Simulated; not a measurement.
# Relaxation around a Mg interstitial in MgB₂C₂

A Mg interstitial in MgB₂C₂, a crystal with space group Pnnm: charge state −1, in a supercell of 61 atoms whose total spin moment was set to 1 μB. The atoms were relaxed with PBEsol.

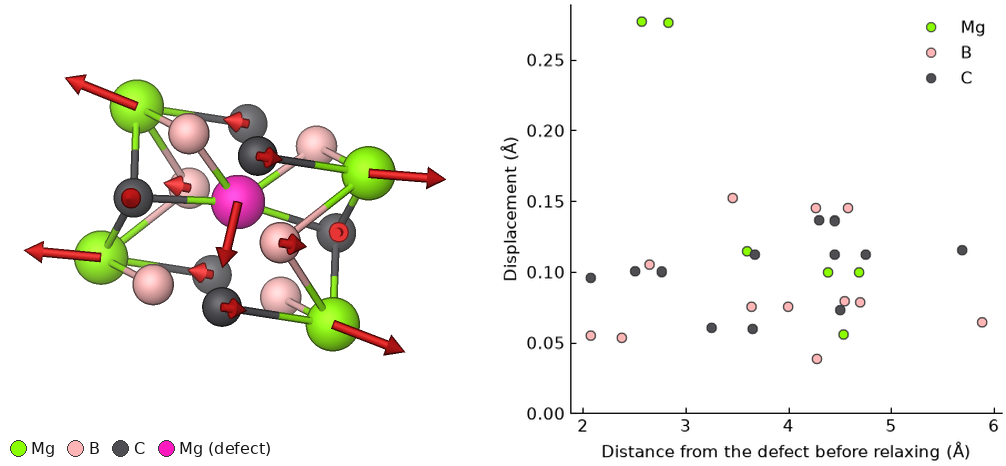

Left: the surroundings of the defect before relaxing, with arrows 5 times as long as the displacements. Right: how far each other atom moves.

The nearest neighbours of the Mg atom are two B and two C. Their distance from it grows from 2.07 to 2.19 Å on average. They don't all do so alike: afterwards they lie between 2.12 and 2.27 Å away. Two B from farther out come as near as that, 2.27 Å away. Mg itself leaves the site's centre by 0.24 Å. The largest displacement of another atom is 0.28 Å; beyond 4.1 Å, half the shortest distance between a defect and its periodic image, no atom moves by more than 0.15 Å.

Measured cost: 39 s on 4 threads of Arm Neoverse V1, shared host (relaxation of atoms, PBEsol, spin-polarised, Mg13B24C24, 61 atoms, charge -1, k-mesh 1×1×1, cutoff 420 eV).
